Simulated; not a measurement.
## Cu: single-point calculation

- system: Cu (I4/mmm, 8 atoms in the cell)
- method: DFT r2SCAN, scalar-relativistic, plane waves, PAW, no spin polarisation

The structure derives from a Materials Project entry. It belongs to a series of runs on one base structure; here: the host in the larger cell, on the changed cell's mesh. Figures and captions count atoms from 1; the log counts them from 0 in places.

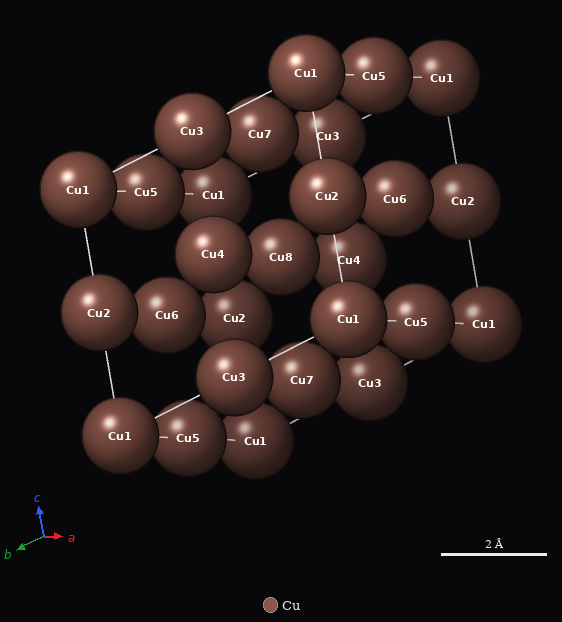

The structure (spheres-only view of the cell of the calculation, seen at an oblique angle; atoms are numbered from 1 in the order of the input). An atom can appear more than once, as a periodic image.

### Input file
```yaml
crystal:
  lattice:
    - [-2.8915989387, 2.8915989387, 2.7458039476]
    - [2.8915989387, -2.8915989387, 2.7458039476]
    - [2.8915989387, 2.8915989387, -2.7458039476]
  atoms:
    - { symbol: Cu, position: [0.0, 0.0, 0.0] }
    - { symbol: Cu, position: [0.0, 0.0, 0.5] }
    - { symbol: Cu, position: [0.0, 0.5, 0.0] }
    - { symbol: Cu, position: [0.0, 0.5, 0.5] }
    - { symbol: Cu, position: [0.5, 0.0, 0.0] }
    - { symbol: Cu, position: [0.5, 0.0, 0.5] }
    - { symbol: Cu, position: [0.5, 0.5, 0.0] }
    - { symbol: Cu, position: [0.5, 0.5, 0.5] }
basis:
  ecutwfc: 500
kpoints:
  mp_grid: { grid: [8, 8, 8] }
hamiltonian:
  xc: r2scan
scf:
  occupations: { method: gaussian, width: 0.1 }
output:
  forces: true
  stress: true
  eigenvalues: true
```

Command:
```bash
dft run input.yaml --threads 2 --pin off --max-ram 5120MiB --backend cpu --events-out ev --progress --plain --runs-dir out
```

### What the program printed
```
Engine: dft, x86_64-unknown-linux-gnu
Pseudopotentials: kind: paw
Pseudopotential: Cu, paw, valence charge 19, recommended cutoff 500 eV (meta_gga), Cu.paw
Functional definition: r2SCAN
  parameter k0 = 0.174
  parameter k1 = 0.065
  parameter a1 = 4.9479
  exchange = r2scan_x(k0 = k0, k1 = k1, a1 = a1)
  correlation = r2scan_c
Crystal: 8 atoms, lattice volume = 91.834 Å³
Basis set: ecut = 500 eV, 2339 PW (Γ), exchange–correlation on 144×144×144 points (64 copies of the dense FFT grid, shifted against one another)
Bands: 92, of which v1, the nominal top of the filled ones, is band 76 counted from 1 (75 counted from 0)
Symmetry: 128 space group operations
Space group: I4/mmm (ITA 139), of the structure as read, at distance tolerance 4.5e-5 Å
k-points: 59 of 512
Non-local potential: Cu, projectors of the file, l = 0: 3, l = 1: 2, l = 2: 3, l = 3: 1
PAW form: soft (Blöchl's): semilocal exchange-correlation on the pseudo side does not see the compensation charge
PAW frozen core: Cu, regenerated for the run's functional (the file was generated under x = pbe(κ = 0.804, μ = 0.2195149727645171), c = pbe(β = 0.06672455060314922))
PAW one-centre angular grid: Cu, 590 points (default); XC on 160 Gauss nodes
Initial density: superposition of atomic densities (neutral atoms: chi_scale 0, normalization atom), corrected by the library's trained network
Initial wavefunctions: pseudopotential atomic-orbital guess
Functional: x = r2scan, c = r2scan; τ floored in thin density (d = 2e-4 eV/Å³)
SCF iter   1: F=—  HF=-53049.728339 eV  |F-HF|=—  |Δ(HF+E_count)|=         —  Δρ=3.94e-2  dr2=7.76e-1  dr2_τ=5.87e-3  ethr=1.77e-3  ⟨swp⟩=4.9  Hψ=17106  notcnv=0  defer=168
preconditioner: auto → Kerker (q_TF=auto, 2.967 Å⁻¹)  [metal: Δε(μ)=0.010 eV  Ē_g=11.218 eV  σ=0.100 eV  W_gap=0.05  n_scr=42 (ndim 8)  ℏωp=36.3 eV  f_vac=0.000  D(μ)=3.96/eV (n_scr^D=42)]
SCF iter   2: F=—  HF=-53049.641590 eV  |F-HF|=—  |Δ(HF+E_count)|=   8.67e-2  Δρ=1.08e-2  dr2=3.72e-2  dr2_τ=9.09e-3  ethr=5.10e-4  ⟨swp⟩=2.2  Hψ=9112  notcnv=0  defer=541
SCF iter   3: F=—  HF=-53049.597085 eV  |F-HF|=—  |Δ(HF+E_count)|=   4.45e-2  Δρ=9.18e-3  dr2=5.10e-2  dr2_τ=3.32e-4  ethr=2.45e-5  ⟨swp⟩=2.0  Hψ=9768  notcnv=0  defer=541
SCF iter   4: F=—  HF=-53049.584078 eV  |F-HF|=—  |Δ(HF+E_count)|=   1.30e-2  Δρ=1.49e-3  dr2=1.68e-3  dr2_τ=1.02e-4  ethr=2.45e-5  ⟨swp⟩=1.4  Hψ=6205  notcnv=0  defer=541
SCF iter   5: F=—  HF=-53049.585089 eV  |F-HF|=—  |Δ(HF+E_count)|=   1.01e-3  Δρ=6.43e-4  dr2=3.14e-4  dr2_τ=5.36e-6  ethr=1.11e-6  ⟨swp⟩=2.0  Hψ=7577  notcnv=0  defer=541
SCF iter   6: F=—  HF=-53049.585101 eV  |F-HF|=—  |Δ(HF+E_count)|=   1.18e-5  Δρ=9.21e-5  dr2=7.13e-6  dr2_τ=1.11e-7  ethr=2.06e-7  ⟨swp⟩=2.0  Hψ=7277  notcnv=0  defer=541
SCF iter   7: F=—  HF=-53049.585082 eV  |F-HF|=—  |Δ(HF+E_count)|=   1.96e-5  Δρ=3.58e-5  dr2=8.39e-7  dr2_τ=3.95e-9  ethr=4.69e-9  ⟨swp⟩=2.0  Hψ=7452  notcnv=0  defer=541
SCF iter   8: F=-53049.585082 eV  HF=-53049.585082 eV  |F-HF|=8.85e-9  |Δ(HF+E_count)|=   1.42e-8  Δρ=5.39e-6  dr2=1.75e-8  dr2_τ=8.45e-11  ethr=6.58e-11  ⟨swp⟩=8.5  Hψ=24716  notcnv=0
SCF 1 converged in 8 iterations: F = -53049.585082 eV  dr2 = 1.75e-8
  greatest PAW one-centre occupation: 1.000 electrons in one spin orbital (limit 2), on the Cu atom at site 7 (counted from 0), in its partial waves of l = 0
```

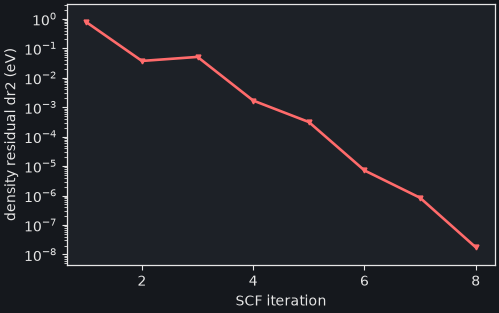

Convergence of the self-consistent field: density residual dr2 against the SCF iteration. The residual falls almost steadily, with no more than small rises.

```
SCF converged after 8 iterations
Free energy (F): -53049.585082 eV
Harris-Foulkes:  -53049.585082 eV  (|F-HF|=8.85e-9)
Internal energy: -53049.564073 eV  (E = F + TS)
E sigma→0 (E₀):  -53049.574577 eV
Entropy (-TS):   -0.021009 eV (-2.626 meV/atom)
Fermi energy:    17.191112 eV
--- Per-component energies (eV) ---
  E_band       = -3009.351772
  E_kinetic    = 2399.697902
  E_local      = -32066.498821  (includes V_loc(G=0)·N_el)
  E_nonlocal   = 3164.213674
  E_hartree    = 14175.176032
  E_xc         = -671.094773
  E_vxc        = -998.392458  (∫ρ·V_xc dr)
  E_paw        = -13425.892815  (= ΣΔE_a)
  E_vpaw       = -3930.610548  (= ΣTr[D̂ρ^β])
  E_aug_tail   = 0.001228  (compensation charges beyond the density's cutoff)
  E_vtau       = 71.855344  (kinetic-family band-sum trace: ∫τ·v_τ [+ j·A + Jᵃ·Aᵃ] dr)
  E_ewald      = -26622.757635
  E_core_change = -2.408864  (= ΣΔE_core)
  E_smearing   = -0.021009  (= −TS)
  E_closure    = 0.000000  (closes the sum)
  Σ components = -53049.585082   (vs F -53049.585082, Δ=0.00e0)
--- Forces (eV/Å), atoms counted from 1 ---
  atom   1  Cu     0.00000000     0.00000000    -0.00000000
  atom   2  Cu     0.00000000     0.00000000    -0.00000000
  atom   3  Cu     0.00000000    -0.00000000     0.00000000
  atom   4  Cu     0.00000000     0.00000000     0.00000000
  atom   5  Cu     0.00000000    -0.00000000    -0.00000000
  atom   6  Cu     0.00000000     0.00000000     0.00000000
  atom   7  Cu     0.00000000    -0.00000000    -0.00000000
  atom   8  Cu     0.00000000    -0.00000000    -0.00000000
  max |Σ_I F_I| component: 2.21e-28 eV/Å
--- Stress (GPa, compression-positive) ---
       -0.103347      -0.000000       0.000000
        0.000000      -0.103347      -0.000000
       -0.000000      -0.000000       0.165574
  P = ⅓ Tr σ = -0.0137 GPa (-0.137 kbar)
--- Band table (eV; the first three rows and the last of 59) ---
  k-point 0: bands = ["-99.3424", "-99.3254", "-99.3254", "-99.3245", "-99.3245", "-99.3245", "-99.3245", "-99.3113", "-55.2213", "-55.2213", "-55.2213", "-55.2213", "-55.2204", "-55.2204", "-55.1924", "-55.1924", "-55.1830", "-55.1398", "-55.1398", "-55.1398", "-55.1398", "-55.1380", "-55.1380", "-55.0966", "-55.0961", "-55.0961", "-55.0961", "-55.0961", "-55.0930", "-55.0930", "-55.0891", "-55.0891", "7.2237", "11.7800", "11.7800", "11.8207", "11.8207", "11.8207", "11.8207", "12.1648", "12.2236", "13.0363", "13.0363", "13.0363", "13.0363", "13.3073", "13.3073", "13.7555", "13.9702", "13.9702", "14.7591", "14.7591", "14.8244", "14.9238", "14.9238", "14.9238", "14.9238", "15.0033", "15.0033", "15.0481", "15.1667", "15.1667", "15.1667", "15.1667", "15.5492", "15.5492", "15.6115", "15.7238", "15.7238", "15.7552", "15.7552", "15.7552", "15.7552", "16.1768", "16.1768", "16.5996", "16.5996", "16.5996", "16.5996", "21.5275", "21.5275", "22.1204", "22.1204", "22.1204", "22.1204", "25.2300", "25.2300", "27.3370", "30.8347", "31.5734", "34.7976", "35.1727"]
  k-point 1: bands = ["-99.3417", "-99.3260", "-99.3249", "-99.3245", "-99.3245", "-99.3245", "-99.3245", "-99.3119", "-55.2193", "-55.2187", "-55.2187", "-55.2187", "-55.2187", "-55.2156", "-55.1935", "-55.1885", "-55.1813", "-55.1403", "-55.1403", "-55.1403", "-55.1403", "-55.1397", "-55.1364", "-55.0982", "-55.0981", "-55.0981", "-55.0981", "-55.0981", "-55.0979", "-55.0931", "-55.0928", "-55.0893", "7.3784", "11.6987", "11.8674", "11.8750", "11.8750", "11.8750", "11.8750", "12.2115", "12.2692", "13.0561", "13.0561", "13.0561", "13.0561", "13.3317", "13.3760", "13.7581", "13.9441", "14.0291", "14.5755", "14.7108", "14.7328", "14.7944", "14.8380", "14.8380", "14.8380", "14.8380", "15.0034", "15.0447", "15.0627", "15.0627", "15.0627", "15.0627", "15.4389", "15.4813", "15.4813", "15.4813", "15.4813", "15.5156", "15.5283", "15.5558", "15.6473", "15.7171", "16.7356", "16.9342", "16.9342", "16.9342", "16.9342", "21.5670", "22.4413", "22.4413", "22.4413", "22.4413", "22.5688", "24.5762", "24.7755", "27.5794", "31.6824", "32.1259", "33.8328", "33.8328"]
  k-point 2: bands = ["-99.3399", "-99.3279", "-99.3245", "-99.3245", "-99.3245", "-99.3245", "-99.3233", "-99.3134", "-55.2163", "-55.2119", "-55.2119", "-55.2119", "-55.2119", "-55.2018", "-55.1965", "-55.1774", "-55.1765", "-55.1446", "-55.1421", "-55.1421", "-55.1421", "-55.1421", "-55.1319", "-55.1118", "-55.1043", "-55.1031", "-55.1031", "-55.1031", "-55.1031", "-55.1027", "-55.0924", "-55.0897", "7.8356", "11.3438", "12.0304", "12.0304", "12.0304", "12.0304", "12.1014", "12.3531", "12.3887", "13.1054", "13.1054", "13.1054", "13.1054", "13.4015", "13.5766", "13.7583", "13.8701", "13.9441", "14.1997", "14.3714", "14.3714", "14.3714", "14.3714", "14.4063", "14.5947", "14.7233", "14.7708", "14.9231", "14.9231", "14.9231", "14.9231", "15.0042", "15.0359", "15.1407", "15.2479", "15.3367", "15.3367", "15.3367", "15.3367", "15.4347", "15.5746", "15.6980", "17.3384", "17.3384", "17.3384", "17.3384", "17.7574", "21.6963", "23.2186", "23.3802", "23.3802", "23.3802", "23.3802", "23.8627", "24.8587", "28.2751", "31.4045", "31.4045", "31.4045", "31.4045"]
  k-point 58: bands = ["-99.3261", "-99.3261", "-99.3261", "-99.3261", "-99.3252", "-99.3252", "-99.3238", "-99.3238", "-55.1650", "-55.1650", "-55.1627", "-55.1627", "-55.1561", "-55.1561", "-55.1561", "-55.1561", "-55.1527", "-55.1527", "-55.1527", "-55.1527", "-55.1418", "-55.1418", "-55.1418", "-55.1418", "-55.1408", "-55.1408", "-55.1408", "-55.1408", "-55.1389", "-55.1389", "-55.1389", "-55.1389", "11.3434", "11.3434", "11.3434", "11.3434", "11.6672", "11.6672", "13.1148", "13.1148", "13.1148", "13.1148", "13.2272", "13.2272", "13.5766", "13.5766", "13.5766", "13.5766", "13.6872", "13.6872", "14.1204", "14.1204", "14.1204", "14.1204", "14.1633", "14.1633", "14.1633", "14.1633", "14.3332", "14.3332", "14.3332", "14.3332", "14.6905", "14.6905", "14.7562", "14.7562", "14.7562", "14.7562", "15.0384", "15.0384", "15.1484", "15.1484", "15.6733", "15.6733", "15.6733", "15.6733", "16.1064", "16.1064", "23.7660", "23.7660", "24.1362", "24.1362", "24.1362", "24.1362", "25.6213", "25.6213", "31.8194", "31.8194", "31.8194", "31.8194", "32.4074", "32.4074"]
```

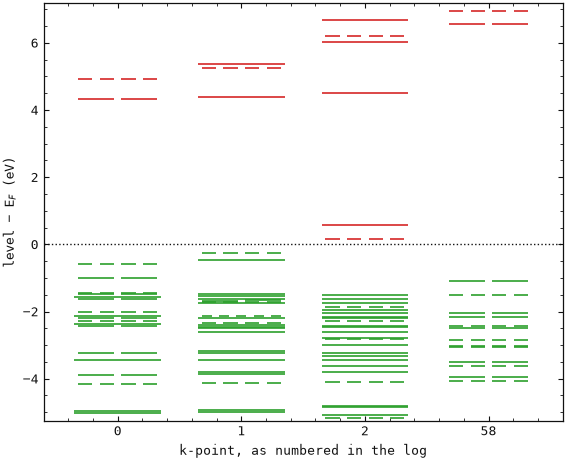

Kohn–Sham levels near the Fermi level (dotted) at the few k-points that the log prints; levels within 0.02 eV of each other stand side by side. The system is metallic on the full mesh.

### Summary

- outcome: converged
- space group (tolerance 0.01 Å): I4/mmm (139)
- electrons treated: 152
- free energy: −53049.5851 eV
- Fermi energy: 17.191 eV
- gap on the k-point mesh: none (metallic)
- pressure: −0.01 GPa
- largest force (length of the vector): under 0.001 eV/Å
- hardware: 2 threads of Intel Xeon (Granite Rapids), 16 GiB of memory available, shared host
- wall time: 12 s (CPU time 23 s)
- peak memory: 0.95 GiB
